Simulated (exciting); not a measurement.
# Electron–core-hole interaction in the W L₃ spectrum of WN2, part 2 of 3

Aim: the W L₃ absorption edge of WN2 with the electron–hole interaction treated explicitly, and what each term of the kernel does.

exciting sodium; X-ray absorption, core-level Bethe-Salpeter equation, exchange and statically screened direct term, Tamm-Dancoff, all-electron LAPW+lo LDA.

So far. Step 3 (A richer basis for the empty states): Against the first ground state the total energy moves by -1 meV an atom and the gap by 0.00 eV.

**4. Screening, kernels and BSE for W atom 1**

The absorber has 6 N at 2.09 Å (trigonal prismatic, site symmetry -6m2).

Contents of input.xml:

```
<input>
  <title>WN2</title>
  <structure speciespath="." autormt="false" epslat="1.0e-5">
    <crystal>
      <basevect>5.5112194200 0.0000000000 0.0000000000</basevect>
      <basevect>-2.7556097099 4.7728560235 0.0000000000</basevect>
      <basevect>0.0000000000 0.0000000000 7.3720270807</basevect>
    </crystal>
    <species speciesfile="W.xml" rmt="1.885">
      <atom coord="0.6666666667 0.3333333333 0.5000000000"/>
    </species>
    <species speciesfile="N.xml" rmt="1.300">
      <atom coord="0.0000000000 0.0000000000 0.1817509600"/>
      <atom coord="0.0000000000 0.0000000000 0.8182490400"/>
    </species>
  </structure>
  <groundstate do="skip" xctype="LDA_PW" ngridk="6 6 4" rgkmax="7" gmaxvr="14" nempty="8" swidth="0.001" maxscl="100" epsengy="1e-5"/>
  <xs xstype="BSE" ngridk="5 5 4" ngridq="5 5 4" vkloff="0.097 0.273 0.493" rgkmax="7" nempty="22" gqmax="3" lmaxapwwf="5" lmaxemat="3" broad="0.09151" tevout="true">
    <energywindow intv="370.257 371.874" points="439"/>
    <screening screentype="full" nempty="37"/>
    <BSE xas="true" xasspecies="1" xasatom="1" xasedge="L3" bsetype="singlet" nstlxas="1 18"/>
    <qpointset>
      <qpoint>0 0 0</qpoint>
    </qpointset>
    <plan>
      <doonly task="xsgeneigvec"/>
      <doonly task="writepmatxs"/>
      <doonly task="scrgeneigvec"/>
      <doonly task="scrwritepmat"/>
      <doonly task="screen"/>
      <doonly task="scrcoulint"/>
    </plan>
  </xs>
</input>
```

Contents of input.xml for the exchange start (cutoff and plan only):

```
  gqmax="2"
  <plan>
    <doonly task="exccoulint"/>
  </plan>
```

Contents of input.xml for the last start (plan only):

```
  <plan>
    <doonly task="bse"/>
  </plan>
```

Run with:

```sh
> OMP_NUM_THREADS=1 mpirun -n 2 exciting
> OMP_NUM_THREADS=1 mpirun -n 2 exciting
> OMP_NUM_THREADS=2 exciting
```

Numbers of over 12 decimals in the logs are rounded to 6 here.

Log:

```text
| EXCITING SODIUM started for task xsgeneigvec ( 301)                          =
One-shot GS runs for BSE calculations
One-shot GS runs for k+qmt/2 grids
Info(xsgeneigvec): Generating eigenvectors for Q-point      1
Info(xsgeneigvec): Generation of eigenvectors finished
| EXCITING SODIUM started for task writepmatxs ( 320)                          =
Info(writepmatxs): Momentum matrix elements finished
| EXCITING SODIUM started for task scrgeneigvec ( 401)                         =
One-shot GS runs for BSE calculations
One-shot GS runs for k+qmt/2 grids
Info(xsgeneigvec): Generating eigenvectors for Q-point      1
Using screening GS parameters.
Info(xsgeneigvec): Generation of eigenvectors finished
| EXCITING SODIUM started for task scrwritepmat ( 420)                         =
Info(writepmatxs): Momentum matrix elements finished
Info(scrwritepmat): Momentum matrix elements for screening finished
| EXCITING SODIUM started for task screen ( 430)                               =
Info(screenlauncher): Calculating screening for unshifted q-grid.
Info(screenlauncher): Number of q points:      21
Info(screenlauncher): lowest (partially)  unoccupied state:     20
Info(screenlauncher): highest (partially) occupied state  :     19
Info(screenlauncher): number of occupied states considered:   19
Info(screenlauncher): number of unoccupied states considered:   38
Info(screenlauncher): Starting loop over q-points
Info(screenlauncher): Screening for unshifted q-grid finished
Info(screenlauncher): Screening finished
| EXCITING SODIUM started for task scrcoulint ( 440)                           =
Info(scrcoulintlauncher): Setting up screened Coulomb interaction matrix W.
Info(scrcoulintlauncher): Using momentum transfer vectors from list :   1 to  1
Info(scrcoulintlauncher): Calculating screened Coulomb interaction matrix W
Info(scrcoulintlauncher): Momentum transfer list index: iqmt=  1
Info(scrcoulintlauncher): Momentum transfer: vqmtl=   0.000   0.000   0.000
Info(scrcoulintlauncher): Calculating RR block of W
Info(scrcoulint): Inspecting occupations...
Info(setranges_modxs): Number of non-reduced k-points:      100
Info(setranges_modxs): Number of states considered:       42
Info(setranges_modxs): Number of (partially) occupied states:       46
Info(setranges_modxs): Highest (partially) occupied states:       19
Info(setranges_modxs): Number of (partially) unoccupied states:       23
Info(setranges_modxs): Lowest (partially) unoccupied states:       20
Info(scrcoulint): Selecting transitions...
Info(select_transitions): Inspecting transitions in the  band interval:
  lowest occupied state:   7
  highest occupied state:  10
  lowest unoccupied state:  20
  highest unoccupied state:  37
  Opening gap with a scissor of:      0.000/H      0.000/eV
Info(select_transitions): Number of participating transitions:    7200
Info(scrcoulint): Size of file SCCLI will be about     0.390100 GB
Info(scrcoulint): Using q-grid
Info(scrcoulint): Number of reduced q-points:     21
Info(scrcoulint): Number of non-reduced q-points:    100
Info(scrcoulint): Calculating W(G1,G2,qr) fourier coefficients
Info(scrcoulint): Calculating W matrix elements
Info(scrcoulintlauncher): Screened coulomb interaction finished for iqmt=   1
| EXCITING SODIUM started for task exccoulint ( 441)                           =
Info(exccoulintlauncher): Setting up exchange interaction matrix V.
Info(exccoulintlauncher): Using momentum transfer vectors from list :   1 to  1
Info(exccoulintlauncher):Calculating exchange interaction matrix V
Info(exccoulintlauncher): Momentum transfer list index: iqmt=  1
Info(exccoulintlauncher): Momentum transfer: vqmtl=   0.000   0.000   0.000
Info(exccoulintlauncher): Calculating RR block of V
Info(exccoulint): Inspecting occupations...
Info(setranges_modxs): Number of non-reduced k-points:      100
Info(setranges_modxs): Number of states considered:       42
Info(setranges_modxs): Number of (partially) occupied states:       46
Info(setranges_modxs): Highest (partially) occupied states:       19
Info(setranges_modxs): Number of (partially) unoccupied states:       23
Info(setranges_modxs): Lowest (partially) unoccupied states:       20
Info(exccoulint): Selecting transitions...
Info(select_transitions): Inspecting transitions in the  band interval:
  lowest occupied state:   7
  highest occupied state:  10
  lowest unoccupied state:  20
  highest unoccupied state:  37
  Opening gap with a scissor of:      0.000/H      0.000/eV
Info(select_transitions): Number of participating transitions:    7200
Info(exccoulint): Size of file EXCLI will be about     0.390100 GB
Info(exccoulint): Generating plane wave matrix elements for momentum transfer iqmt=   1
  Timing (in seconds)	   :     476.842
Info(exccoulint): Generating V matrix elements
Info(exccoulint): Zeroing Coulomb potential at G+qmt index:  1
Info(exccoulintlauncher): Exchange interaction finished for iqmt=   1
| EXCITING SODIUM started for task bse ( 445)                                  =
Info(bselauncher): Init time:    1.725792
Info(bselauncher): Setting up and diagonalizing BSE Hamiltonian.
Info(bselauncher): Using momentum transfer vectors from list :   1 to  1
Info(bselauncher): Distributing qmt-points over   1 processes.
Info(bselauncher): BSE type: singlet
Info(bselauncher): Momentum transfer list index: iqmt=  1
Info(bselauncher): Momentum transfer: vqmtl=   0.000   0.000   0.000
Info(bse): Inspecting occupations...
Info(setranges_modxs): Number of non-reduced k-points:      100
Info(setranges_modxs): Number of states considered:       42
Info(setranges_modxs): Number of (partially) occupied states:       46
Info(setranges_modxs): Highest (partially) occupied states:       19
Info(setranges_modxs): Number of (partially) unoccupied states:       23
Info(setranges_modxs): Lowest (partially) unoccupied states:       20
Info(select_transitions): Inspecting transitions in the  band interval:
  lowest occupied state:   7
  highest occupied state:  10
  lowest unoccupied state:  20
  highest unoccupied state:  37
  Opening gap with a scissor of:      0.000/H      0.000/eV
Info(select_transitions): Number of participating transitions:    7200
Info(bse): Selecting transitions...
Info(bse):bsegap (eV): 10087.315704
Info(bse): Assembling BSE matrix
  RR/RA blocks of global BSE-Hamiltonian:
  Size of the Hamiltonian:    7200
  Number of k-points:     100
  Distributing matrix to   1 processes
  Local matrix shape   7200 x  7200
Info(bse): max local RAM needed for BSE matrices ~     0.772476 GB
Info(setup_bse_block): Setting up RR part of hamiltonian
Info(setup_bse_block): Singlet spin state
Info(bse): Diagonalizing RR Hamiltonian (TDA)
Info(bse): Invoking Lapack routine ZHEEVR
      7200 eigen solutions found in the interval:
         i1=       1 i2=    7200
Info(bse): Writing excition energies and oscillator strengths to text file.
Info(makespectrum_dist): Making spectrum using formula for coupling with time reversed AR basis.
Info(makespectrum_dist): Using formalism for vanishing momentum transfer.
Info(writederived): Writing quantities derived from the macroscopic dielectric function.
Info(bselauncher): Spectrum finished for iqmt=  1
Info(bselauncher): All done for BSE type singlet
```

Elapsed: 31 min, on 2 MPI ranks of Arm Neoverse V1, shared host.

Wall time by task: xsgeneigvec 25 s, writepmatxs 30 s, scrgeneigvec 23 s, scrwritepmat 6.1 s, screen 6.1 min, scrcoulint 10 min, exccoulint 8 min, bse 4.8 min.

The W L₃ spectrum of W atom 1 (energy from the Kohn–Sham onset, core level to the lowest empty state found on the meshes used, 10087.21 eV; the ground-state mesh sets it, and the shifted mesh has its lowest transition 0.10 eV above it; Im ε scaled to the maximum of the singlet run; cut below the end of the band set):

| E (eV) | isotropic | ε ⊥ c | ε ∥ c |
| --- | --- | --- | --- |
| -12.0 | 0.05 | 0.05 | 0.05 |
| -11.0 | 0.05 | 0.06 | 0.05 |
| -10.0 | 0.06 | 0.07 | 0.06 |
| -9.0 | 0.08 | 0.08 | 0.07 |
| -8.0 | 0.09 | 0.10 | 0.09 |
| -7.0 | 0.12 | 0.12 | 0.11 |
| -6.0 | 0.15 | 0.15 | 0.14 |
| -5.0 | 0.20 | 0.20 | 0.19 |
| -4.0 | 0.27 | 0.28 | 0.25 |
| -3.0 | 0.39 | 0.40 | 0.36 |
| -2.0 | 0.56 | 0.58 | 0.52 |
| -1.0 | 0.79 | 0.81 | 0.74 |
| 0.0 | 0.97 | 0.98 | 0.95 |
| 1.0 | 0.98 | 0.97 | 1.01 |
| 2.0 | 0.85 | 0.83 | 0.90 |
| 3.0 | 0.67 | 0.65 | 0.72 |
| 4.0 | 0.52 | 0.51 | 0.55 |
| 5.0 | 0.42 | 0.41 | 0.43 |
| 6.0 | 0.35 | 0.35 | 0.36 |
| 7.0 | 0.31 | 0.31 | 0.31 |
| 8.0 | 0.29 | 0.29 | 0.28 |
| 9.0 | 0.27 | 0.28 | 0.26 |
| 10.0 | 0.26 | 0.27 | 0.24 |
| 11.0 | 0.25 | 0.26 | 0.23 |
| 12.0 | 0.24 | 0.25 | 0.23 |
| 13.0 | 0.23 | 0.23 | 0.22 |
| 14.0 | 0.21 | 0.21 | 0.21 |
| 15.0 | 0.20 | 0.20 | 0.20 |
| 16.0 | 0.19 | 0.19 | 0.19 |
| 17.0 | 0.18 | 0.19 | 0.18 |
| 18.0 | 0.18 | 0.18 | 0.17 |
| 19.0 | 0.17 | 0.18 | 0.17 |
| 20.0 | 0.16 | 0.17 | 0.16 |
| 21.0 | 0.15 | 0.16 | 0.15 |
| 22.0 | 0.15 | 0.15 | 0.15 |
| 23.0 | 0.14 | 0.14 | 0.15 |
| 24.0 | 0.15 | 0.15 | 0.16 |
| 25.0 | 0.16 | 0.15 | 0.17 |

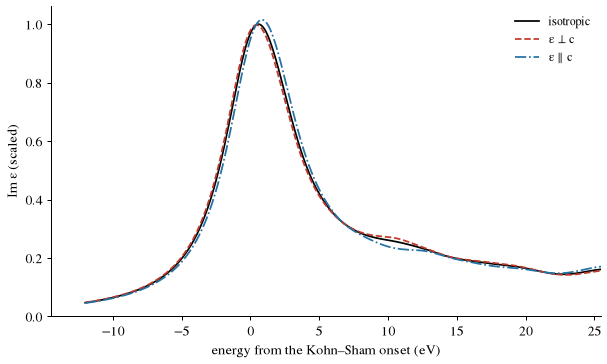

The W L₃ edge of W atom 1.

Maxima (height): 0.6 eV (1.00).

The Hamiltonian has 7200 rows. The lowest groups of eigenvalues and the brightest ones, on the scale above (the program counts from the shifted mesh's onset, 0.10 eV higher). Core spinors bring spin-forbidden partners, so dark means forbidden by spin or by symmetry, and the shifted mesh splits states that symmetry would keep together:

| energy (eV) | states within 10 meV | relative strength |
| --- | --- | --- |
| -0.375 | 4 | 0.87 |
| -0.354 | 4 | 1.00 |
| -0.268 | 4 | 0.93 |
| -0.065 | 4 | 0.073 |
| -0.046 | 4 | 0.019 |
| 0.010 | 4 | 0.039 |
| 0.552 | 8 | 0.20 |
| 0.748 | 8 | 0.29 |
| 0.827 | 8 | 0.21 |
| 1.629 | 8 | 0.21 |

**5. Independent particles**

Edit input.xml of step 4 so:

```diff
@@ -20,3 +20,3 @@
     <screening screentype="full" nempty="37"/>
-    <BSE xas="true" xasspecies="1" xasatom="1" xasedge="L3" bsetype="singlet" nstlxas="1 18"/>
+    <BSE xas="true" xasspecies="1" xasatom="1" xasedge="L3" bsetype="IP" nstlxas="1 18"/>
     <qpointset>
@@ -25,8 +25,3 @@
     <plan>
-      <doonly task="xsgeneigvec"/>
-      <doonly task="writepmatxs"/>
-      <doonly task="scrgeneigvec"/>
-      <doonly task="scrwritepmat"/>
-      <doonly task="screen"/>
-      <doonly task="scrcoulint"/>
+      <doonly task="bse"/>
     </plan>
```

Run with:

```sh
> OMP_NUM_THREADS=2 exciting
```

Log:

```text
| EXCITING SODIUM started for task bse ( 445)                                  =
Info(bselauncher): Init time:    1.725214
Info(bselauncher): Setting up and diagonalizing BSE Hamiltonian.
Info(bselauncher): Using momentum transfer vectors from list :   1 to  1
Info(bselauncher): Distributing qmt-points over   1 processes.
Info(bselauncher): BSE type: IP
Info(bselauncher): Momentum transfer list index: iqmt=  1
Info(bselauncher): Momentum transfer: vqmtl=   0.000   0.000   0.000
Info(bse): Inspecting occupations...
Info(setranges_modxs): Number of non-reduced k-points:      100
[...]
highest unoccupied state:  37
  Opening gap with a scissor of:      0.000/H      0.000/eV
Info(select_transitions): Number of participating transitions:    7200
Info(bse): Selecting transitions...
Info(bse):bsegap (eV): 10087.315704
Info(bse): IP requested, nothing much to do
Info(bse): Writing excition energies and oscillator strengths to text file.
Info(makespectrum_dist): Making spectrum using formula for coupling with time reversed AR basis.
Info(makespectrum_dist): Using formalism for vanishing momentum transfer.
Info(writederived): Writing quantities derived from the macroscopic dielectric function.
Info(bselauncher): Spectrum finished for iqmt=  1
Info(bselauncher): All done for BSE type IP
```

Wall time 3 s (2 threads).

Maxima (height): 2.6 eV (0.85). The spectrum differs from the singlet run by 37 % r.m.s. Moving the earlier curve by +2.1 eV leaves 11 %. The highest maximum lies at 2.6 eV (0.85), against 0.6 eV (1.00).

**6. Exchange alone**

Edit input.xml of step 5 so:

```diff
@@ -20,3 +20,3 @@
     <screening screentype="full" nempty="37"/>
-    <BSE xas="true" xasspecies="1" xasatom="1" xasedge="L3" bsetype="IP" nstlxas="1 18"/>
+    <BSE xas="true" xasspecies="1" xasatom="1" xasedge="L3" bsetype="RPA" nstlxas="1 18"/>
     <qpointset>
```

Run with:

```sh
> OMP_NUM_THREADS=2 exciting
```

Log:

```text
| EXCITING SODIUM started for task bse ( 445)                                  =
Info(bselauncher): Init time:    1.726337
Info(bselauncher): Setting up and diagonalizing BSE Hamiltonian.
Info(bselauncher): Using momentum transfer vectors from list :   1 to  1
Info(bselauncher): Distributing qmt-points over   1 processes.
Info(bselauncher): BSE type: RPA
Info(bselauncher): Momentum transfer list index: iqmt=  1
Info(bselauncher): Momentum transfer: vqmtl=   0.000   0.000   0.000
Info(bse): Inspecting occupations...
Info(setranges_modxs): Number of non-reduced k-points:      100
[...]
Info(setup_bse_block): Setting up RR part of hamiltonian
Info(setup_bse_block): Using RPA approximation
Info(bse): Diagonalizing RR Hamiltonian (TDA)
Info(bse): Invoking Lapack routine ZHEEVR
      7200 eigen solutions found in the interval:
         i1=       1 i2=    7200
Info(bse): Writing excition energies and oscillator strengths to text file.
Info(makespectrum_dist): Making spectrum using formula for coupling with time reversed AR basis.
Info(makespectrum_dist): Using formalism for vanishing momentum transfer.
Info(writederived): Writing quantities derived from the macroscopic dielectric function.
Info(bselauncher): Spectrum finished for iqmt=  1
Info(bselauncher): All done for BSE type RPA
```

The job ended after 4.8 min (2 threads).

Maxima (height): 2.6 eV (0.85). The spectrum is that of the independent-particle run within 1 %.

**7. Broadening**

Changed against the first singlet run: half width (eV) from 2.49 to 7.47.

Edit input.xml of step 6 so:

```diff
@@ -17,6 +17,6 @@
   <groundstate do="skip" xctype="LDA_PW" ngridk="6 6 4" rgkmax="7" gmaxvr="14" nempty="8" swidth="0.001" maxscl="100" epsengy="1e-5"/>
-  <xs xstype="BSE" ngridk="5 5 4" ngridq="5 5 4" vkloff="0.097 0.273 0.493" rgkmax="7" nempty="22" gqmax="3" lmaxapwwf="5" lmaxemat="3" broad="0.09151" tevout="true">
+  <xs xstype="BSE" ngridk="5 5 4" ngridq="5 5 4" vkloff="0.097 0.273 0.493" rgkmax="7" nempty="22" gqmax="3" lmaxapwwf="5" lmaxemat="3" broad="0.27452" tevout="true">
     <energywindow intv="370.257 371.874" points="439"/>
     <screening screentype="full" nempty="37"/>
-    <BSE xas="true" xasspecies="1" xasatom="1" xasedge="L3" bsetype="RPA" nstlxas="1 18"/>
+    <BSE xas="true" xasspecies="1" xasatom="1" xasedge="L3" bsetype="singlet" nstlxas="1 18"/>
     <qpointset>
```

Run with:

```sh
> OMP_NUM_THREADS=2 exciting
```

Log:

```text
| EXCITING SODIUM started for task bse ( 445)                                  =
Info(bselauncher): Init time:    1.728598
Info(bselauncher): Setting up and diagonalizing BSE Hamiltonian.
Info(bselauncher): Using momentum transfer vectors from list :   1 to  1
Info(bselauncher): Distributing qmt-points over   1 processes.
Info(bselauncher): BSE type: singlet
Info(bselauncher): Momentum transfer list index: iqmt=  1
Info(bselauncher): Momentum transfer: vqmtl=   0.000   0.000   0.000
Info(bse): Inspecting occupations...
[...]
Info(setup_bse_block): Setting up RR part of hamiltonian
Info(setup_bse_block): Singlet spin state
Info(bse): Diagonalizing RR Hamiltonian (TDA)
Info(bse): Invoking Lapack routine ZHEEVR
      7200 eigen solutions found in the interval:
         i1=       1 i2=    7200
Info(bse): Writing excition energies and oscillator strengths to text file.
Info(makespectrum_dist): Making spectrum using formula for coupling with time reversed AR basis.
Info(makespectrum_dist): Using formalism for vanishing momentum transfer.
Info(writederived): Writing quantities derived from the macroscopic dielectric function.
Info(bselauncher): Spectrum finished for iqmt=  1
Info(bselauncher): All done for BSE type singlet
```

The job ended after 4.8 min (2 threads).

(Continued in part 3 of 3.)

[Banner, clock and machine lines of the logs are left out without a mark of their own.]

[Logs are printed without paths, hosts, clocks, repeated set-up lines and the standing remarks that a program may print on its own settings, such as how far it seeks lower states.]

[Hosts, paths, dates, database ids (printed as entryN), source tags and the programs' standing remarks are cut or masked in the printed files.]
